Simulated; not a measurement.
**HfS2: optical spectrum from first principles**

Wanted: where HfS2 starts to absorb, how strongly, and its refractive index.

Calculated with an electronic-structure code; DFT, LDA, plane-wave PAW, default files, scalar-relativistic, independent-particle optical response without local fields.

Experimental background.

For HfS2, 1T octahedral layered (bulk crystal), “Stress-Tuned Optical Transitions in Layered 1T-MX2 (M= Hf, Zr, Sn; X= S, Se) Crystals” (2022, arxiv:2210.12074) quotes earlier work: band gap (fundamental indirect gap, quoted from earlier experiment) 1.96 eV [Literature value; other experiments cited in the same table give 1.80 and 1.87 eV.].

Most raw output is cut from this account.

**1. The structure**

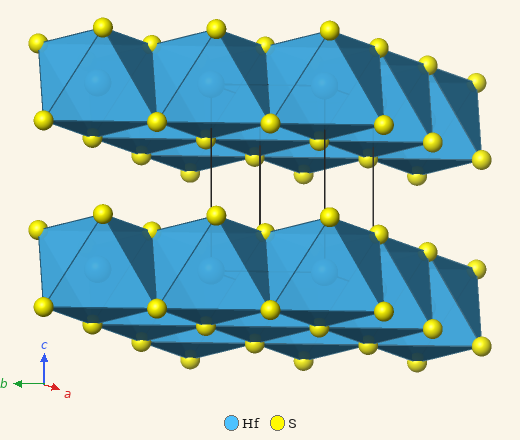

The starting structure, seen from a free direction (hafnium blue, sulfur yellow). 2×2×1 cells are drawn. Some periodic images of atoms are drawn too.

**2. Ground state and bands**

The self-consistent density comes first; it also tells whether there is a gap, which decides the occupations and the need for a Drude term.

This step: DFT, LDA, plane-wave PAW, default files, scalar-relativistic, ground state.

File input.yaml:

```yaml
crystal:
  lattice:
    - [3.63966418, 0.0, 0.0]
    - [-1.81983209, 3.1520416411, 0.0]
    - [0.0, 0.0, 6.05556247]
  atoms:
    - { symbol: Hf, position: [0.0, 0.0, 0.0] }
    - { symbol: S, position: [0.3333333333, 0.6666666667, 0.23604795] }
    - { symbol: S, position: [0.6666666667, 0.3333333333, 0.76395205] }
kpoints:
  mp_grid: { grid: [8, 8, 4] }
  band_path:
    path:
      - [[0.0, 0.0, 0.0], [0.5, 0.0, 0.0], [0.33333333, 0.33333333, 0.0], [0.0, 0.0, 0.0], [0.0, 0.0, 0.5], [0.5, 0.0, 0.5], [0.33333333, 0.33333333, 0.5], [0.0, 0.0, 0.5]]
      - [[0.5, 0.0, 0.5], [0.5, 0.0, 0.0]]
      - [[0.33333333, 0.33333333, 0.0], [0.33333333, 0.33333333, 0.5]]
    npoints: 5
scf:
  occupations: { method: fermi_dirac, width: 0.05 }
  n_extra_bands: 7
hamiltonian:
  xc: lda
  pseudopotentials: { kind: paw }
output:
  forces: true
  stress: true
  populations: true
  write_bands: true
```

The run is started by

```bash
$ dft run input.yaml --threads 4 --pin off --max-ram 8192MiB --backend cpu --events-out ev --progress --plain --runs-dir out
```

It took 3.5 s on 4 threads of Intel Xeon at 2.50GHz (Skylake/Cascade Lake), shared host; peak memory 0.42 GiB.

Numbers from this step:

* free energy: -17220.6137 eV
* Fermi energy: 8.718 eV
* gap by band count: 1.021 eV
* electrons: 38
* symmetry operations: 12
* pressure: -3.924 GPa
* volume: 69.47 Å³
* gap on the path: 1.017 eV
* least direct gap on the path: 1.828 eV

There is a gap, 1.02 eV on the path, so no carriers' term is needed. The cell is left with a pressure of -3.9 GPa and forces up to 0.21 eV/Å, as it stands unrelaxed at this level.

The electronic bands at the labelled points (eV, zero at the Fermi level; v1 is the highest filled band, c1 the lowest empty one):

| point | v4 | v3 | v2 | v1 | c1 | c2 | c3 | c4 |
| --- | --- | --- | --- | --- | --- | --- | --- | --- |
| Γ | -3.32 | -0.59 | -0.55 | -0.55 | 1.33 | 1.33 | 2.00 | 4.66 |
| M | -3.00 | -2.97 | -2.31 | -1.76 | 0.65 | 3.35 | 3.35 | 5.62 |
| K | -4.03 | -2.58 | -2.58 | -2.17 | 1.91 | 3.07 | 3.07 | 5.04 |
| Γ | -3.32 | -0.59 | -0.55 | -0.55 | 1.33 | 1.33 | 2.00 | 4.66 |
| A | -3.29 | -2.20 | -0.64 | -0.64 | 1.30 | 1.30 | 2.25 | 5.29 |
| L | -3.11 | -2.85 | -1.58 | -1.43 | 0.50 | 3.34 | 3.39 | 5.11 |
| H | -4.18 | -2.59 | -2.30 | -2.30 | 2.08 | 2.76 | 2.76 | 5.58 |
| A | -3.29 | -2.20 | -0.64 | -0.64 | 1.30 | 1.30 | 2.25 | 5.29 |
| jump to L | -3.11 | -2.85 | -1.58 | -1.43 | 0.50 | 3.34 | 3.39 | 5.11 |
| M | -3.00 | -2.97 | -2.31 | -1.76 | 0.65 | 3.35 | 3.35 | 5.62 |
| jump to K | -4.03 | -2.58 | -2.58 | -2.17 | 1.91 | 3.07 | 3.07 | 5.04 |
| H | -4.18 | -2.59 | -2.30 | -2.30 | 2.08 | 2.76 | 2.76 | 5.58 |

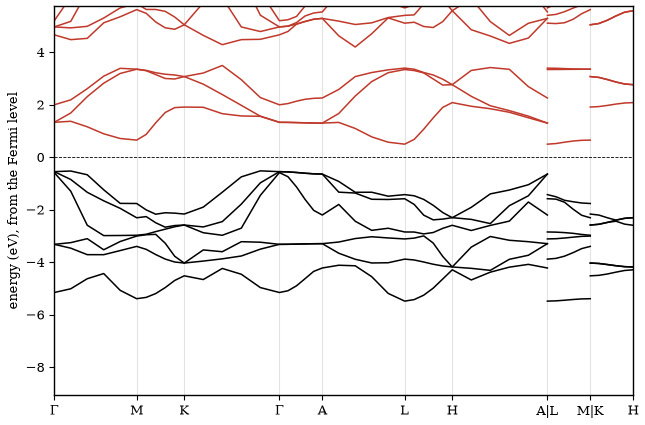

Electronic bands along the path; lines of filled and empty bands in two colours.

**3. Spectrum**

The spectrum is a sum over vertical transitions between filled and empty bands at the fixed density, so many empty bands are needed.

This step: DFT, LDA, plane-wave PAW, default files, scalar-relativistic, independent-particle optical response without local fields.

input.yaml, the sections that differ from step 2:

```yaml
kpoints:
  mp_grid: { grid: [8, 8, 4] }
scf:
  occupations: { method: fixed }
output:
  optics:
    e_range: [0, 14]
    de: 0.05
    sigma: 0.1
    nscf_kmesh: { grid: [9, 9, 4] }
    bands: { spectra_wanted_up_to: 14 }
# crystal, hamiltonian: as in step 2
```

It took 77 s on 4 threads; peak memory 0.94 GiB.

Read-outs, printed or worked out from the files:

| Property | Result |
| --- | --- |
| electronic dielectric constant ε∞, mean over x, y and z (by symmetry where fewer were run) | 10.13 |
| absorption onset, first axis (α over 10⁴ cm⁻¹, or the direct gap if that lies higher) | 1.827 eV |
| main peak of Im epsilon, first axis | 2.475 eV |
| photocurrent from vertical transitions in a film 500 nm thick on a perfect mirror (two passes), AM1.5G, no front reflection, all carriers collected | 18.90 mA/cm² |
| least direct gap on the mesh | 1.827 eV |
| bands summed | 42 |
| spectra valid up to | 20.03 eV |
| program's estimate of the k-sum error in Im epsilon | 0.11 % |
| electrons in the f-sum | 21.21 |

The Im ε has structure finer than the step of the table below, so its rows give means over 1 eV, whole bins alone (the curve runs from 0 to 14 eV). Peaks (eV: height): E ∥ x or y 2.5: 30.8, 6.1: 10.9; E ∥ z 2.0: 6.17, 5.9: 8.49, 8.4: 8.98, 13.4: 3.25.

Table of Im ε by photon energy; means over each step:

```
photon energy (eV)  E ∥ x or y  E ∥ z
                 1           0      0
                 2        10.8   3.68
                 3        11.7   4.00
                 4        3.73   3.47
                 5        6.99   4.79
                 6        9.77   7.73
                 7        7.22   7.35
                 8        4.79   7.62
                 9        3.75   6.48
                10        3.32   2.70
                11        1.87   2.04
                12        1.95   1.86
                13        2.01   2.44
```

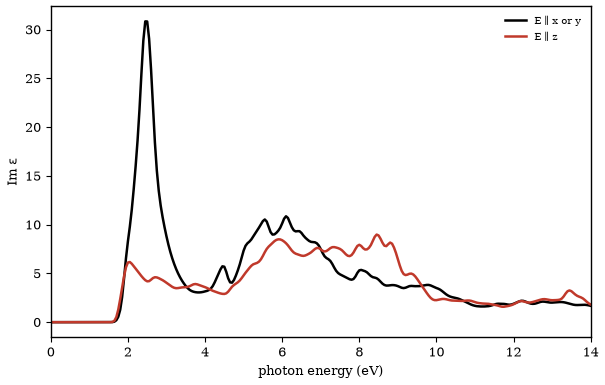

Im ε against photon energy.

Re ε against photon energy:

```csv
photon energy (eV),E ∥ x or y,E ∥ z
0,11.4,7.58
1,12.7,8.16
2,24.0,10.2
3,-2.92,5.81
4,4.65,5.69
5,7.85,7.84
6,3.26,4.34
7,-2.02,2.71
8,-0.512,1.38
9,-1.13,-3.79
10,-1.60,-2.03
11,-1.17,-1.08
12,-0.208,0.0388
13,-0.497,-0.185
14,-0.839,-1.46
```

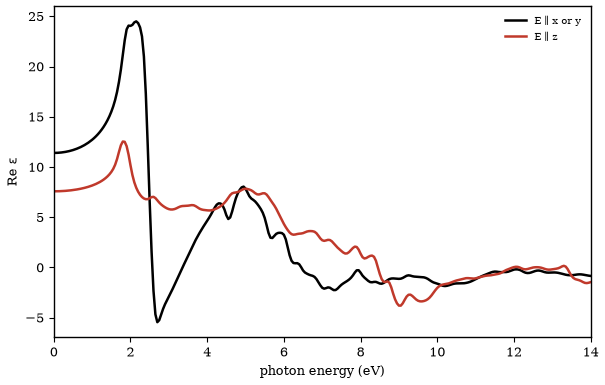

Re ε against photon energy.

The loss function −Im 1/ε at q → 0 has structure finer than the step of the table below, so its rows give means over 1 eV, whole bins alone (the curve runs from 0 to 14 eV). Peaks (eV: height): E ∥ x or y 3.5: 0.246, 11.4: 0.548, 12.6: 0.510; E ∥ z 11.8: 0.606.

Table of loss function −Im 1/ε at q → 0 by energy loss; means over each step:

```csv
energy loss (eV),E ∥ x or y,E ∥ z
1,0,0
2,0.0121,0.0376
3,0.120,0.0732
4,0.125,0.0726
5,0.0738,0.0590
6,0.0960,0.0945
7,0.133,0.117
8,0.197,0.127
9,0.246,0.130
10,0.248,0.232
11,0.411,0.399
12,0.494,0.525
13,0.464,0.414
```

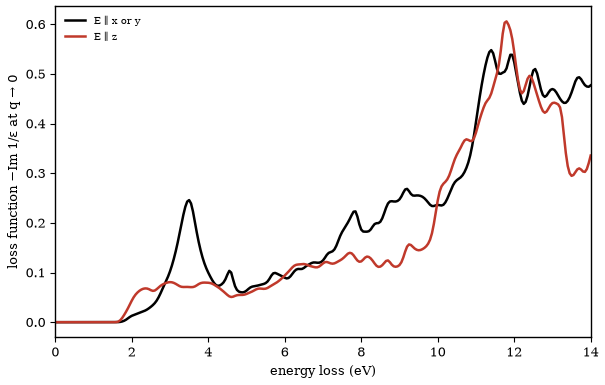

Loss function −Im 1/ε at q → 0 against energy loss.

Values under 1 per cm are given as 1. Absorption coefficient against photon energy:

```
photon energy (eV)  E ∥ x or y (1/cm)  E ∥ z (1/cm)
              0.00                  1             1
              1.00                  1             1
              2.00              1.7e5         1.9e5
              3.00              7.5e5         2.4e5
              4.00              2.8e5         2.9e5
              5.00              6.1e5         4.2e5
              6.00              1.2e6         9.7e5
              7.00              1.6e6         1.1e6
              8.00              1.4e6         1.5e6
              9.00              1.4e6         2.2e6
             10.00              1.7e6         1.6e6
             11.00              1.4e6         1.5e6
             12.00              1.2e6         1.2e6
             13.00              1.5e6         1.5e6
             14.00              1.7e6         2.0e6
```

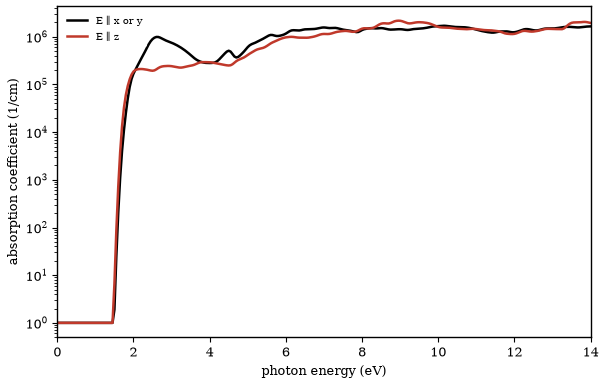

Absorption coefficient against photon energy.

Table of refractive index n and extinction k by photon energy:

| photon energy (eV) | n, E ∥ x or y | k, E ∥ x or y | n, E ∥ z | k, E ∥ z |
| --- | --- | --- | --- | --- |
| 0 | 3.38 | 0 | 2.75 | 0 |
| 1 | 3.56 | 0 | 2.86 | 0 |
| 2 | 4.97 | 0.833 | 3.32 | 0.921 |
| 3 | 1.78 | 2.47 | 2.54 | 0.796 |
| 4 | 2.27 | 0.695 | 2.49 | 0.721 |
| 5 | 3.05 | 1.20 | 2.92 | 0.822 |
| 6 | 2.64 | 1.92 | 2.63 | 1.60 |
| 7 | 1.70 | 2.21 | 2.31 | 1.62 |
| 8 | 1.55 | 1.71 | 2.17 | 1.83 |
| 9 | 1.17 | 1.58 | 1.36 | 2.38 |
| 10 | 1.06 | 1.65 | 0.709 | 1.59 |
| 11 | 0.662 | 1.27 | 0.788 | 1.30 |
| 12 | 0.919 | 1.03 | 0.968 | 0.948 |
| 13 | 0.886 | 1.13 | 1.02 | 1.11 |
| 14 | 0.720 | 1.17 | 0.658 | 1.37 |

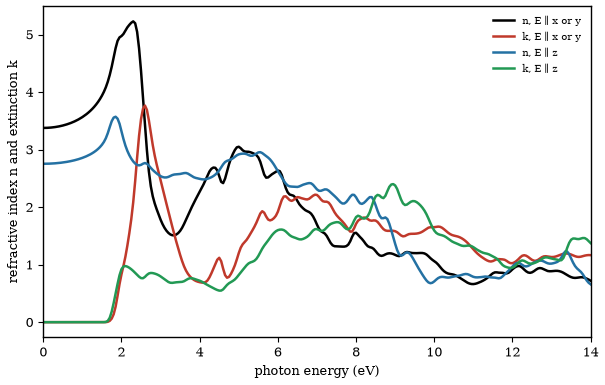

Refractive index n and extinction k, plotted against photon energy.

From ε follow the optical constants at some laser and lamp lines:

```csv
wavelength (nm),n xy,k xy,R (%) xy,1/α xy,n z,k z,R (%) z,1/α z
1550,3.49,0.000,30.8,over 1 mm,2.81,0.000,22.6,over 1 mm
1064,3.65,0.000,32.5,over 1 mm,2.90,0.000,23.8,over 1 mm
532,5.21,2.307,52.5,18 nm,2.77,0.871,26.0,49 nm
450,2.34,3.267,57.1,11 nm,2.68,0.855,24.9,42 nm
405,1.69,2.301,46.0,14 nm,2.52,0.765,22.3,42 nm
248,3.05,1.200,31.6,16 nm,2.92,0.822,27.2,24 nm
193,2.18,2.139,40.6,7.2 nm,2.35,1.471,29.8,10 nm
```

Rows near the edge hang on the gap, which this functional as a rule makes too small, and phonon-assisted absorption is left out.

At 1064 nm the birefringence n(z) − n(x) is -0.746: the crystal is uniaxial negative at this level.

The f-sum over the summed bands holds 21.2 of the cell's 38 electrons outside the frozen cores, 22 of which lie in bands more than 12 eV below the Fermi level, whose transitions come at higher energies. Up to 14 eV the strength has a mean oscillator energy of 5.1 eV, well above the main peak, so higher transitions carry much of it.

**4. Results**

```yaml
gap_on_the_path: 1.02 eV
least_direct_gap_on_the_path: 1.83 eV
electronic_dielectric_constant_eps_infinity_mean_over_x_y_and_z_by_symmetry_where_fewer_were_run_independent_particles: 10.1
absorption_onset_first_axis_alpha_over_1e4_cm_minus1_or_the_direct_gap_if_that_lies_higher: 1.83 eV
main_peak_of_im_epsilon_first_axis: 2.47 eV
photocurrent_from_vertical_transitions_in_a_film_500_nm_thick_on_a_perfect_mirror_two_passes_am1p5g_no_front_reflection_all_carriers_collected: 18.9 mA/cm²
```

**Reading.** At this level (LDA, independent particles) HfS2 has a mean ε∞ = 10.1 and n = 3.49 at 1550 nm (E ∥ x); absorption sets in near 1.8 eV, and Im ε peaks at 2.5 eV (E ∥ x). The gap is indirect (1.02 eV), so absorption without phonons can begin only at the direct gap of 1.83 eV. Lines 0.1 eV wide carry a tail of absorption under the direct gap, past the threshold already at 1.74 eV. Absorption passes 10⁴ cm⁻¹ from the direct gap on, 1.83 eV, inside the visible range. Distinct maxima of Im ε, read by a parabola through the highest points, lie at 2.47 eV (31), 4.47 eV (5.8), 5.55 eV (11) and 6.10 eV (11) for E ∥ x or y. The f-sum over the summed bands holds 21.2 of the cell's 38 electrons outside the frozen cores, 22 of which lie in bands more than 12 eV below the Fermi level, whose transitions come at higher energies. Up to 14 eV the strength has a mean oscillator energy of 5.1 eV, well above the main peak, so higher transitions carry much of it. At 1064 nm the birefringence n(z) − n(x) is -0.746: the crystal is uniaxial negative at this level. Excitons and phonon-assisted transitions are missing, and so are local fields; LDA gaps are as a rule too small, which pulls the onset down and ε∞ up. In the base run ε includes the program's bounded estimate of what the bands above those summed add. Spin-orbit coupling is left out although heavy atoms are present.

Computed beside measured:

| quantity | measured | LDA |
| --- | --- | --- |
| band gap (least gap) (eV) | 1.96 | 1.02 (-0.94 eV) |

Measured values from arxiv:2210.12074 (2022).

Verdict: The band gap is off by -0.94 eV. Local and semilocal functionals usually give gaps below the measured ones. Spin-orbit coupling, left out here, can change the gap with such heavy elements. Zero-point and thermal motion shift the measured gap. No cell relaxation is part of this session.

[Logs are printed without paths, hosts, clocks, repeated set-up lines and the standing remarks that a program may print on its own settings, such as how far it seeks lower states.]

[Hosts, paths, dates, database ids (printed as entryN), source tags and the programs' standing remarks are cut or masked in the printed files.]
